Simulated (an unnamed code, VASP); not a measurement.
# Cross-check of Cu3N between VASP and the unnamed code

Aim: how closely do two programs agree when they are given the same cell, functional and k mesh?

Calculated with the unnamed code; plane waves, with VASP 6.6.1 beside it; single point at PBEsol.

### Step 1. The starting structure

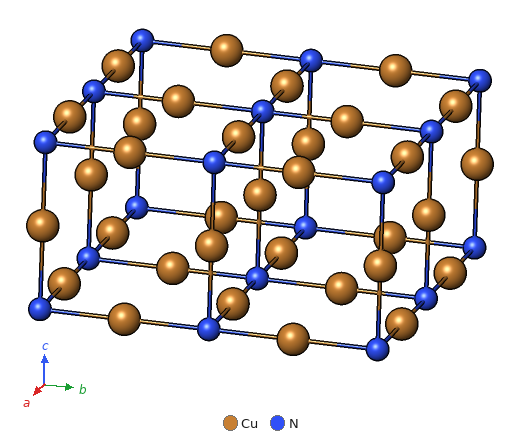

The starting structure, seen slightly off an axis (copper orange, nitrogen blue). 2×2×1 cells are drawn. Some periodic images of atoms are drawn too.

Coordinates:

```xyz
4
Lattice="3.8140 0.0000 0.0000 0.0000 3.8140 0.0000 0.0000 0.0000 3.8140" Properties=species:S:1:pos:R:3 pbc="T T T"
Cu    0.0000    0.0000    1.9070
Cu    0.0000    1.9070    0.0000
Cu    1.9070    0.0000    0.0000
N     0.0000    0.0000    0.0000
```

### Step 2. VASP: single point, PBEsol

A single point gives forces, pressure and levels at one fixed geometry, so differences don't come from the geometry; what else differs is listed under the comparison.

Lines of VASP's logs that name or quote its potential files are left out.

File INCAR:

```
SYSTEM = Cu3N
PREC = Accurate
ENCUT = 520
EDIFF = 1E-05
NELM = 100
ISMEAR = 0
SIGMA = 0.05
LREAL = .FALSE.
ALGO = Normal
GGA = PS
NBANDS = 25
LASPH = .TRUE.
LORBIT = 11
LWAVE = .FALSE.
LCHARG = .FALSE.
KPAR = 4
```

File POSCAR:

```
Cu3N
1.0
    3.8140000000      0.0000000000      0.0000000000
    0.0000000000      3.8140000000      0.0000000000
    0.0000000000      0.0000000000      3.8140000000
Cu N
3 1
Direct
    0.0000000000      0.0000000000      0.5000000000
    0.0000000000      0.5000000000      0.0000000000
    0.5000000000      0.0000000000      0.0000000000
    0.0000000000      0.0000000000      0.0000000000
```

File KPOINTS:

```
Automatic mesh
0
Gamma
6 6 6
0 0 0
```

The projector-augmented-wave data sets are Cu and N (PBE family, release 64).

The run is started by

```console
mpirun -np 4 vasp_std
```

Numbers of over 12 decimals in the logs are rounded to 6 here.

What it wrote:

```text
[banner, memory and clock lines left out]
running    4 mpi-ranks, on    1 nodes
 distrk:  each k-point on    1 cores,    4 groups
 distr:  one band on    1 cores,    1 groups

 POSCAR found type information on POSCAR CuN
 POSCAR found :  2 types and       4 ions
|                                                                             |
|               ----> ADVICE to this user running VASP <----                  |
|                                                                             |
|     You enforced a specific xc type in the INCAR file but a different       |
|     [... a line on the potential file left out ...]
|     I HOPE YOU KNOW WHAT YOU ARE DOING!                                     |
|                                                                             |

 LDA part: xc-table for (Slater+PW92), standard interpolation
 POSCAR, INCAR and KPOINTS ok, starting setup
 FFT: planning ... GRIDC
 FFT: planning ... GRID_SOFT
 FFT: planning ... GRID
 WAVECAR not read
 entering main loop
       N       E                     dE             d eps       ncg     rms          rms(c)
DAV:   1     0.291474221735E+03    0.29147E+03   -0.17617E+04  1000   0.238E+03
DAV:   2     0.900028414164E+01   -0.28247E+03   -0.27150E+03  1001   0.387E+02
DAV:   3    -0.240780956766E+02   -0.33078E+02   -0.31927E+02  1414   0.165E+02
DAV:   4    -0.252322383224E+02   -0.11541E+01   -0.11478E+01  1429   0.331E+01
DAV:   5    -0.252409601744E+02   -0.87219E-02   -0.87149E-02  1434   0.297E+00    0.166E+01
DAV:   6    -0.232980301732E+02    0.19429E+01   -0.48801E+01  1304   0.156E+02    0.111E+01
DAV:   7    -0.204137844823E+02    0.28842E+01   -0.11709E+01  1207   0.859E+01    0.256E+00
DAV:   8    -0.204355473694E+02   -0.21763E-01   -0.86815E-01  1411   0.783E+00    0.138E+00
DAV:   9    -0.204078829330E+02    0.27664E-01   -0.43391E-02  1259   0.292E+00    0.399E-01
DAV:  10    -0.204060367184E+02    0.18462E-02   -0.16853E-02  1342   0.234E+00    0.156E-01
DAV:  11    -0.204056927575E+02    0.34396E-03   -0.29079E-03  1559   0.890E-01    0.675E-02
DAV:  12    -0.204055756952E+02    0.11706E-03   -0.49037E-04  1480   0.239E-01    0.231E-02
DAV:  13    -0.204055817492E+02   -0.60540E-05   -0.75501E-05  1058   0.797E-02
   1 F= -.20405582E+02 E0= -.20405547E+02  d E =-.699288E-04
```

From OUTCAR (step 2):

```text
ion  position               nearest neighbor table
   1  0.000  0.000  0.500-   4 1.91   4 1.91   2 2.70   2 2.70   3 2.70   3 2.70   2 2.70   2 2.70
                             3 2.70   3 2.70
   2  0.000  0.500  0.000-   4 1.91   4 1.91   1 2.70   1 2.70   1 2.70   3 2.70   3 2.70   1 2.70
                             3 2.70   3 2.70
   3  0.500  0.000  0.000-   4 1.91   4 1.91   1 2.70   1 2.70   2 2.70   1 2.70   2 2.70   2 2.70
                             1 2.70   2 2.70
   4  0.000  0.000  0.000-   1 1.91   2 1.91   3 1.91   1 1.91   2 1.91   3 1.91

  LATTYP: Found a simple cubic cell.
 ALAT       =     3.8140000000

 Subroutine GETGRP returns: Found 48 space group operations
 (whereof 48 operations were pure point group operations)

The static configuration has the point symmetry O_h .

 Found     20 irreducible k-points:

   k-points           NKPTS =     20   k-points in BZ     NKDIM =     20   number of bands    NBANDS=     25

   dimension x,y,z NGX =    28 NGY =   28 NGZ =   28
   dimension x,y,z NGXF=    56 NGYF=   56 NGZF=   56

   ENCUT  =  520.0 eV  38.22 Ry    6.18 a.u.   7.09  7.09  7.09*2*pi/ulx,y,z

   NELECT =      38.0000    total number of electrons

 k-points in reciprocal lattice and weights: Automatic mesh
   0.00000000  0.00000000  0.00000000       0.005
   0.16666667  0.00000000  0.00000000       0.028
   0.33333333  0.00000000  0.00000000       0.028
   0.50000000  0.00000000  0.00000000       0.014
   0.16666667  0.16666667  0.00000000       0.056
   0.33333333  0.16666667  0.00000000       0.111
   0.50000000  0.16666667  0.00000000       0.056
   0.33333333  0.33333333  0.00000000       0.056
   0.50000000  0.33333333  0.00000000       0.056
[...]
0.50000000  0.50000000  0.33333333       0.028
   0.50000000  0.50000000  0.50000000       0.005

 average (electrostatic) potential at core
       1 -66.2557       2 -66.2557       3 -66.2557       4 -65.0780

 E-fermi :   4.8377

 k-point     1 :       0.0000    0.0000    0.0000
  band No.  band energies     occupation
    ...
     15       2.4177      2.00000
     16       2.9458      2.00000
     17       2.9458      2.00000
     18       2.9458      2.00000
     19       2.9818      2.00000
     20       5.7439      0.00000
     21      10.0015      0.00000
     22      10.0015      0.00000
     23      11.3208      0.00000
     24      11.3208      0.00000
    ...

 k-point     2 :       0.1667    0.0000    0.0000
  band No.  band energies     occupation
    ...
     15       2.4861      2.00000
     16       2.9138      2.00000
     17       2.9459      2.00000
     18       3.0240      2.00000
     19       3.0240      2.00000
     20       6.0328      0.00000
     21       8.9818      0.00000
     22      10.1712      0.00000
     23      11.4483      0.00000
     24      11.4483      0.00000
    ...

 k-point     3 :       0.3333    0.0000    0.0000
  band No.  band energies     occupation
    ...
     15       2.4446      2.00000
     16       2.7309      2.00000
     17       2.9462      2.00000
     18       3.2291      2.00000
     19       3.2291      2.00000
     20       6.3363      0.00000
     21       8.1784      0.00000
     22      10.7154      0.00000
     23      11.7377      0.00000
     24      11.7377      0.00000
    ...

  Total       -1.4237719     -1.4237719     -1.4237719      0.0000000      0.0000000     -0.0000000
  in kB      -41.1158171    -41.1158171    -41.1158171      0.0000000      0.0000000     -0.0000000
  external PRESSURE =     -41.1158171 kB  Pullay stress =       0.0000000 kB

  energy-cutoff  :      520.00
  volume of cell :       55.48
      direct lattice vectors                 reciprocal lattice vectors
     3.814000000  0.000000000  0.000000000     0.262191924  0.000000000  0.000000000
     0.000000000  3.814000000  0.000000000     0.000000000  0.262191924  0.000000000
     0.000000000  0.000000000  3.814000000     0.000000000  0.000000000  0.262191924

 POSITION                                       TOTAL-FORCE (eV/Angst)
 -----------------------------------------------------------------------------------
      0.00000      0.00000      1.90700         0.000000      0.000000      0.000000
      0.00000      1.90700      0.00000         0.000000      0.000000      0.000000
      1.90700      0.00000      0.00000         0.000000      0.000000      0.000000
      0.00000      0.00000      0.00000         0.000000      0.000000      0.000000
 -----------------------------------------------------------------------------------
    total drift:                                0.000000      0.000000     -0.000000

  FREE ENERGIE OF THE ION-ELECTRON SYSTEM (eV)
  ---------------------------------------------------
  free  energy   TOTEN  =       -20.4055817492 eV

  energy  without entropy=      -20.4055118204  energy(sigma->0) =      -20.40554678

 total charge
# of ion       s       p       d       tot
------------------------------------------
    1        0.427   0.384   9.222  10.032
    2        0.427   0.384   9.222  10.032
    3        0.427   0.384   9.222  10.032
    4        1.195   2.506   0.000   3.701
--------------------------------------------------
tot          2.475   3.658  27.665  33.798

[... 3 further parts left out ...]
```

The run ends at a pressure of -4.11 GPa.

### Step 3. The unnamed code: single point, PBEsol

The unnamed code runs on its default PAW (the set named soft_2) files.

The same cell, functional, mesh and smearing now go to the unnamed code, which takes its cutoff from its data sets.

File input.yaml:

```yaml
crystal:
  lattice:
    - [3.814, 0.0, 0.0]
    - [0.0, 3.814, 0.0]
    - [0.0, 0.0, 3.814]
  atoms:
    - { symbol: Cu, position: [0.0, 0.0, 0.5] }
    - { symbol: Cu, position: [0.0, 0.5, 0.0] }
    - { symbol: Cu, position: [0.5, 0.0, 0.0] }
    - { symbol: "N", position: [0.0, 0.0, 0.0] }
hamiltonian:
  xc: pbesol
  pseudopotentials: { kind: paw }
kpoints:
  mp_grid: { grid: [6, 6, 6] }
scf:
  occupations: { method: gaussian, width: 0.05 }
  n_extra_bands: 5
output:
  forces: true
  stress: true
  eigenvalues: true
```

The run is started by

```console
dft run input.yaml --threads 2 --pin off --max-ram 4608MiB --backend cpu --events-out ev --progress --plain --runs-dir out
```

What it wrote:

```text
scf.n_extra_bands = 5 over 31 filled bands (N_el = 62.0): the run solves 36 bands
Engine: dft, aarch64-unknown-linux-gnu
Pseudopotentials: kind: paw
Pseudopotential: Cu, paw, valence charge 19, recommended cutoff 420 eV (normal), Cu.paw
Pseudopotential: N, paw, valence charge 5, recommended cutoff 420 eV (normal), N.paw
Functional definition: PBEsol
  exchange = pbesol_x
  correlation = pbesol_c
Crystal: 4 atoms, lattice volume = 55.481 Å³
Basis set: ecut = 420 eV, 1045 PW (Γ), exchange–correlation on 54×54×54 points (8 copies of the dense FFT grid, shifted against one another)
Bands: 36, of which v1, the nominal top of the filled ones, is band 31 counted from 1 (30 counted from 0)
Symmetry: 48 space group operations
Space group: Pm-3m (ITA 221), of the structure as read, at distance tolerance 3.8e-5 Å
k-points: 20 of 216
Non-local potential: Cu, projectors of the file, l = 0: 3, l = 1: 2, l = 2: 3, l = 3: 1
Non-local potential: N, projectors of the file, l = 0: 2, l = 1: 2, l = 2: 1
PAW form: soft (Blöchl's): semilocal exchange-correlation on the pseudo side does not see the compensation charge
PAW frozen core: Cu, regenerated for the run's functional, and the local potential with it (the file was generated under x = pbe(κ = 0.804, μ = 0.219515), c = pbe(β = 0.066725))
PAW frozen core: N, regenerated for the run's functional, and the local potential with it (the file was generated under x = pbe(κ = 0.804, μ = 0.219515), c = pbe(β = 0.066725))
PAW one-centre angular grid: Cu, 590 points (default); XC on 64 Gauss nodes
PAW one-centre angular grid: N, 110 points (default); XC on 64 Gauss nodes
Initial density: superposition of atomic densities (neutral atoms: chi_scale 0, normalization atom), corrected by the library's trained network
Initial wavefunctions: pseudopotential atomic-orbital guess
Functional: x = pbesol(κ = 0.804, μ = 0.123457), c = pbesol(β = 0.046)
SCF iter   1: F=—  HF=-20143.647321 eV  |F-HF|=—  |Δ(HF+E_count)|=         —  Δρ=1.39e-2  dr2=7.26e-2  ethr=1.77e-3  ⟨swp⟩=6.0  Hψ=2474  notcnv=0
preconditioner: auto → Kerker (q_TF=auto, 2.779 Å⁻¹)  [metal: Δε(μ)=0.027 eV  Ē_g=8.334 eV  σ=0.050 eV  W_gap=0.30  n_scr=18 (ndim 8)  ℏωp=30.7 eV  f_vac=0.125  D(μ)=0.59/eV (n_scr^D=0)]
SCF iter   2: F=—  HF=-20143.637478 eV  |F-HF|=—  |Δ(HF+E_count)|=   9.84e-3  Δρ=7.93e-3  dr2=2.07e-2  ethr=1.17e-4  ⟨swp⟩=2.0  Hψ=1325  notcnv=0  defer=18
preconditioner: auto → Resta (q_TF=auto, 2.779 Å⁻¹)  ε∞=14.3  [insulator: Δε(μ)=0.165 eV  Ē_g=8.425 eV  σ=0.050 eV  W_gap=0.98  n_scr=18 (ndim 8)  ℏωp=30.7 eV  f_vac=0.123  D(μ)=0.04/eV (n_scr^D=0)  ε∞_Penn≈14.3]
SCF iter   3: F=—  HF=-20143.630570 eV  |F-HF|=—  |Δ(HF+E_count)|=   6.91e-3  Δρ=2.34e-3  dr2=2.49e-3  ethr=3.33e-5  ⟨swp⟩=2.2  Hψ=1201  notcnv=0  defer=18
SCF iter   4: F=—  HF=-20143.630172 eV  |F-HF|=—  |Δ(HF+E_count)|=   3.98e-4  Δρ=7.04e-4  dr2=3.29e-4  ethr=4.01e-6  ⟨swp⟩=2.4  Hψ=979  notcnv=0  defer=18
SCF iter   5: F=—  HF=-20143.630128 eV  |F-HF|=—  |Δ(HF+E_count)|=   4.38e-5  Δρ=2.78e-4  dr2=3.69e-5  ethr=5.31e-7  ⟨swp⟩=2.1  Hψ=937  notcnv=0  defer=18
SCF iter   6: F=—  HF=-20143.630148 eV  |F-HF|=—  |Δ(HF+E_count)|=   1.92e-5  Δρ=8.65e-5  dr2=5.42e-6  ethr=5.95e-8  ⟨swp⟩=2.0  Hψ=1055  notcnv=0  defer=18
SCF iter   7: F=—  HF=-20143.630147 eV  |F-HF|=—  |Δ(HF+E_count)|=   6.47e-7  Δρ=5.06e-5  dr2=1.47e-6  ethr=8.74e-9  ⟨swp⟩=1.1  Hψ=703  notcnv=0  defer=18
SCF iter   8: F=-20143.630147 eV  HF=-20143.630147 eV  |F-HF|=3.62e-8  |Δ(HF+E_count)|=   1.04e-8  Δρ=7.64e-6  dr2=5.42e-8  ethr=1.61e-10  ⟨swp⟩=6.8  Hψ=3143  notcnv=0
SCF 1 converged in 8 iterations: F = -20143.630147 eV  dr2 = 5.42e-8
  greatest PAW one-centre occupation: 1.000 electrons in one spin orbital (limit 2), on the Cu atom at site 2 (counted from 0), in its partial waves of l = 0
SCF converged after 8 iterations
Free energy (F): -20143.630147 eV
Harris-Foulkes:  -20143.630147 eV  (|F-HF|=3.62e-8)
Internal energy: -20143.630023 eV  (E = F + TS)
E sigma→0 (E₀):  -20143.630085 eV
Entropy (-TS):   -0.000124 eV (-0.031 meV/atom)
Fermi energy:    11.087516 eV
--- Per-component energies (eV) ---
  E_band       = -1395.223959
  E_kinetic    = 1027.352061
  E_local      = -15448.359159  (includes V_loc(G=0)·N_el)
  E_nonlocal   = 1232.280515
  E_hartree    = 6796.426333
  E_xc         = -322.412372
  E_vxc        = -416.663683  (∫ρ·V_xc dr)
  E_paw        = -5009.984550  (= ΣΔE_a)
  E_vpaw       = -1382.702977  (= ΣTr[D̂ρ^β])
  E_aug_tail   = 0.000865  (compensation charges beyond the density's cutoff)
  E_ewald      = -8419.580422
  E_core_change = 0.646705  (= ΣΔE_core)
  E_smearing   = -0.000124  (= −TS)
  E_closure    = 0.000000  (closes the sum)
  Σ components = -20143.630147   (vs F -20143.630147, Δ=0.00e0)
--- Forces (eV/Å), atoms counted from 1 ---
  atom   1  Cu     0.00000000    -0.00000000    -0.00000000
  atom   2  Cu     0.00000000    -0.00000000     0.00000000
  atom   3  Cu     0.00000000    -0.00000000     0.00000000
  atom   4  N     -0.00000000     0.00000000     0.00000000
  max |Σ_I F_I| component: 1.36e-28 eV/Å
--- Stress (GPa, compression-positive) ---
       -4.576040       0.000000       0.000000
       -0.000000      -4.576040       0.000000
        0.000000       0.000000      -4.576040
  P = ⅓ Tr σ = -4.5760 GPa (-45.760 kbar)
--- Band table (eV; the first three rows and the last of 20) ---
  k-point 0: bands = [... 27 lower, 9.2158, 9.2158, 9.2158, 9.2627, 12.0032, 16.2283, 16.2283, 17.5422, ... 1 higher]
  k-point 1: bands = [... 27 lower, 9.1938, 9.2159, 9.2913, 9.2913, 12.2888, 15.2123, 16.3962, 17.6712, ... 1 higher]
  k-point 2: bands = [... 27 lower, 9.0084, 9.2162, 9.4897, 9.4897, 12.5816, 14.4224, 16.9351, 17.9667, ... 1 higher]
  k-point 19: bands = [... 27 lower, 9.1767, 11.0197, 11.0197, 11.0197, 11.7479, 11.7479, 11.7479, 17.0732, ... 1 higher]
```

The job ended after 1.5 s (2 threads of Arm Neoverse V1, shared host; peak memory 0.29 GiB).

The run ends at a pressure of -4.58 GPa.

### Step 4. Differences

Known differences besides the PAW data sets themselves: the data sets hold 62 valence electrons in the unnamed code (default PAW (the set named soft_2) files) and 38 in VASP; the cutoff is 420 eV in the unnamed code and 520 eV in VASP; the unnamed code makes its cores anew for this functional, VASP keeps those of its PBE data sets. Total energies have different zeros and are not compared.

Both answers:

```
              quantity  unnamed  VASP  difference
        pressure (GPa)   -4.58  -4.11       -0.46
gap on the k mesh (eV)   0.136  0.155      -0.020
```

The unnamed code's pressure holds a Pulay correction of 0.25 GPa; VASP's holds none.

### Step 5. Outcome

| Item | Value |
| --- | --- |
| difference in gap on the k mesh (single point, PBEsol) | -0.020 eV |

In words: The difference in gap on the k mesh is -0.020 eV (single point, PBEsol), within the 0.08 eV picked in this series as the mark of a large difference. Differences of this kind measure data sets and numerical settings, not the functional's error against experiment.

[Lines on the potential files, build, host, timing and source positions are cut from VASP's logs without a mark.]

[Logs are printed without paths, hosts, clocks, repeated set-up lines and the standing remarks that a program may print on its own settings, such as how far it seeks lower states.]

[Hosts, paths, dates, database ids (printed as entryN), source tags and the programs' standing remarks are cut or masked in the printed files.]
